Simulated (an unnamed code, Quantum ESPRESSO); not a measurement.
# KCl (Pm-3m): a worked LO-TO splitting

Aim: work out the LO frequency and the static dielectric constant of KCl (Pm-3m) from one linear-response run, then check them.

Program: Quantum ESPRESSO 8.0 development, patched. Level of theory: DFT LDA, scalar-relativistic, plane waves, PseudoDojo norm-conserving pseudopotentials. Results are calculated unless marked as measured.

## (1) The relaxed structure

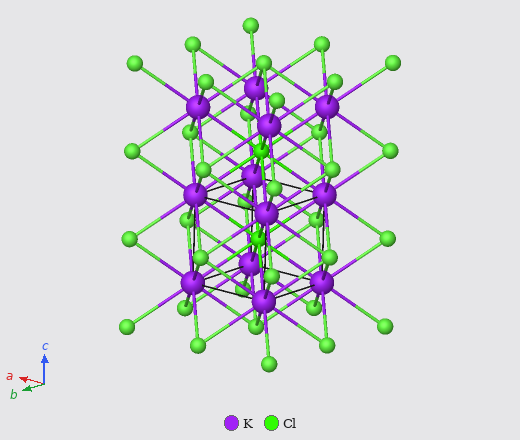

The starting structure, seen from a free direction (potassium purple, chlorine green). 1×1×2 cells are drawn. Some periodic images of atoms are drawn too.

Coordinates:

```
K Cl
1.0
     3.63542    0.00000    0.00000
     0.00000    3.63542    0.00000
     0.00000    0.00000    3.63542
K Cl
1 1
Cartesian
  0.0000 0.0000 0.0000
  1.8177 1.8177 1.8177
```

This is the cell after its relaxation at this level of theory, not the database cell from which that began.

## (2) What the response run gave

A linear-response run on the relaxed cell, with the response to an electric field; only its zone-centre results are used. Cutoff 72 Ry, k mesh 6×6×6.

The log of the run:

```text
[banners, grids, parts of the stress and lines that vanish by symmetry left out]
Program PHONON v.8.0dev
     Dynamical matrices for q-points given in input
     (   1q-points):
[...]
Exchange-correlation= PW
                           (   1   4   0   0   0   0   0)
[...]
kinetic-energy cut-off    =      72.0000  Ry
     charge density cut-off    =     288.0000  Ry
     convergence threshold     =      1.0E-18
[...]
Exchange-correlation= PW
                           (   1   4   0   0   0   0   0)
[...]
q = (   0.0000000   0.0000000   0.0000000 )
     49 Sym.Ops. (with q -> -q+G )
     G cutoff =  344.3022  (  26865 G-vectors)     FFT grid: ( 40, 40, 40)
     number of k points=    20
[...]
Mode symmetry, O_h (m-3m)  point group:
[...]
Dielectric constant
[...]
End of electric fields calculation
          Dielectric constant in cartesian axis
          (       2.832954848       0.000000000       0.000000000 )
          (       0.000000000       2.832954848       0.000000000 )
          (       0.000000000       0.000000000       2.832954848 )
          Effective charges (d Force / dE) in cartesian axis without acoustic sum rule applied (asr)
           atom    1  K     Mean Z*:        1.18528
      Ex  (        1.18528        0.00000        0.00000 )
      Ey  (        0.00000        1.18528        0.00000 )
      Ez  (        0.00000        0.00000        1.18528 )
           atom    2  Cl    Mean Z*:       -1.18783
      Ex  (       -1.18783        0.00000        0.00000 )
      Ey  (        0.00000       -1.18783        0.00000 )
      Ez  (        0.00000        0.00000       -1.18783 )
          Effective charges Sum: Mean:       -0.00255
[...]
Effective charges (d Force / dE) in cartesian axis with asr applied:
           atom    1  K     Mean Z*:        1.18656
[...]
atom    2  Cl    Mean Z*:       -1.18656
[...]
Dielectric constant from finite-differences
          (       2.832942168       0.000000000       0.000000000 )
          (       0.000000000       2.832942168       0.000000000 )
          (       0.000000000       0.000000000       2.832942168 )
[...]
(       0.000000000       0.000000000       0.000000000 )
          (       0.000000000       0.000000000       0.000000000 )
          (       0.000000000       0.000000000       0.000000000 )
          (       0.000000000       0.000000000       0.000000000 )
          (       0.000000000       0.000000000       0.000000000 )
          (      -0.000000000       0.000000000       0.000000000 )
          (       0.000000000       0.000000000       0.000000000 )
          (       0.000000000       0.000000000       0.000000000 )
[...]
(       0.000000000       0.000000000       0.000000000 )
          (       0.000000000       0.000000000       0.000000000 )
          (       0.000000000       0.000000000       0.000000000 )
          (       0.000000000       0.000000000       0.000000000 )
          (       0.000000000       0.000000000       0.000000000 )
[...]
Representation #   1 modes #   1   2   3
[...]
End of self-consistent calculation
     Convergence has been achieved
     Representation #   2 modes #   4   5   6
[...]
End of self-consistent calculation
     Convergence has been achieved
[...]
Dielectric constant in cartesian axis
          (       2.832954848       0.000000000       0.000000000 )
          (       0.000000000       2.832954848       0.000000000 )
          (       0.000000000       0.000000000       2.832954848 )
          Effective charges (d Force / dE) in cartesian axis without acoustic sum rule applied (asr)
           atom    1  K     Mean Z*:        1.18528
      Ex  (        1.18528        0.00000        0.00000 )
      Ey  (        0.00000        1.18528        0.00000 )
      Ez  (        0.00000        0.00000        1.18528 )
           atom    2  Cl    Mean Z*:       -1.18783
      Ex  (       -1.18783        0.00000        0.00000 )
      Ey  (        0.00000       -1.18783        0.00000 )
      Ez  (        0.00000        0.00000       -1.18783 )
          Effective charges Sum: Mean:       -0.00255
[...]
Effective charges (d Force / dE) in cartesian axis with asr applied:
           atom    1  K     Mean Z*:        1.18656
[...]
atom    2  Cl    Mean Z*:       -1.18656
[...]
q = (    0.000000000   0.000000000   0.000000000 )
[...]
freq (    1) =      -0.031090 [THz] =      -1.037040 [cm-1]
     freq (    2) =      -0.031090 [THz] =      -1.037040 [cm-1]
     freq (    3) =      -0.031090 [THz] =      -1.037040 [cm-1]
     freq (    4) =       4.084711 [THz] =     136.251284 [cm-1]
     freq (    5) =       4.084711 [THz] =     136.251284 [cm-1]
     freq (    6) =       4.084711 [THz] =     136.251284 [cm-1]
[...]
Mode symmetry, O_h (m-3m)  point group:
     freq (   1-   3) =         -1.0  [cm-1]   --> T_1u G_15  G_4- I
     freq (   4-   6) =        136.3  [cm-1]   --> T_1u G_15  G_4- I

   JOB DONE.
```

| quantity | value |
| --- | --- |
| cell volume Ω (Å³) | 48.047 |
| mass of K (u) | 39.098 |
| mass of Cl (u) | 35.450 |
| Born charge of K, raw (e) | 1.185 |
| Born charge of Cl, raw (e) | -1.188 |
| ε∞ | 2.833 |
| ω(TO) after the sum rule (cm⁻¹) | 136.3 |

## (3) The calculation

The charges must sum to zero over the cell; taking off their mean, -0.001 e, leaves Z* = 1.187 e on K. In the polar mode K moves against Cl, so the reduced mass is μ = 39.10 × 35.45 / 74.55 = 18.592 u.

A longitudinal wave builds up a field that adds to the restoring force: ω(LO)² = ω(TO)² + 4π Z*² / (μ Ω ε∞), in Hartree atomic units. With μ = 33892 electron masses and Ω = 324.24 bohr³ the second term is 5.6830e-07 Ha², or 27375 cm⁻² (1 Ha = 219474.6 cm⁻¹).

So ω(LO) = √(18567 + 27375) = 214.3 cm⁻¹, and by the Lyddane-Sachs-Teller relation ε₀ = ε∞ (ω(LO)/ω(TO))² = 7.01.

## (4) Check against the program

The analysis program adds the same non-analytic term to the full matrix, here for q along (1 0 0).

The log of the run:

```text
[banner, memory and clock lines left out]
Program DYNMAT v.8.0dev

     Reading Dynamical Matrix from file g.dyn
     ...Force constants read
     ...epsilon and Z* read
     ...Raman cross sections read

     Polarizability (A^3 units)
     multiply by 0.620738 for Clausius-Mossotti correction (not under assume_isolated = 'mt')
         7.008191    0.000000    0.000000
         0.000000    7.008191    0.000000
         0.000000    0.000000    7.008191

     IR activities are in (D/A)^2/amu units

# mode   [cm-1]    [THz]      IR
    1     -0.00   -0.0000    0.0000
    2     -0.00   -0.0000    0.0000
    3      0.00    0.0000    0.0000
    4    136.26    4.0848    1.7471
    5    136.26    4.0848    1.7471
    6    214.34    6.4257    1.7471
```

ε₀ comes from the program's run without a direction of q.

| quantity | by hand | program |
| --- | --- | --- |
| ω(LO) (cm⁻¹) | 214.3 | 214.3 |
| ε₀ | 7.01 | 7.01 |

## (5) Outcome

```yaml
to_mode: 136.3 cm⁻¹
lo_mode: 214.3 cm⁻¹
static_dielectric_constant: 7.010
```

**Reading.** The LO mode of KCl (Pm-3m) lies at 214 cm⁻¹, 78 cm⁻¹ above the TO mode; the formula meets the program within 0.1 cm⁻¹, as it must for a cubic crystal with one polar mode. ω(LO)² − ω(TO)² goes with Z*²/ε∞: an error of 5 % in ε∞ would move the LO mode by 3.1 cm⁻¹, and semilocal functionals tend to overestimate ε∞. These are harmonic values at zero temperature, at the volume of this functional, for the structure held cubic; stability elsewhere in the zone is no part of this calculation.

Measured cost of this study's runs, whether or not they are used above (LDA, KCl, 2 atoms, k-mesh 6×6×6, cutoff 72 Ry), on shared hosts:

| program | run | hardware | runs | wall time |
| --- | --- | --- | --- | --- |
| Quantum ESPRESSO's pw.x | SCF | 2 MPI ranks of Intel Xeon Platinum 8375C at 2.90GHz (Ice Lake) | 1 | 6.2 s |
| Quantum ESPRESSO's ph.x | phonons by linear response | 2 MPI ranks of Intel Xeon Platinum 8375C at 2.90GHz (Ice Lake) | 1 | 4.7 min |
| Quantum ESPRESSO's dynmat.x | zone-centre modes, IR and Raman | 1 thread of Intel Xeon Platinum 8375C at 2.90GHz (Ice Lake) | 2 | 0.59 to 0.62 s each |

Each time is that of one step. Some steps read the files of earlier runs, which need not all be listed here.

[Host names and launcher messages were left out of these logs when they were recorded.]

[Logs are printed without paths, hosts, clocks, repeated set-up lines and the standing remarks that a program may print on its own settings, such as how far it seeks lower states.]

[Hosts, paths, dates, database ids (printed as entryN), source tags and the programs' standing remarks are cut or masked in the printed files.]
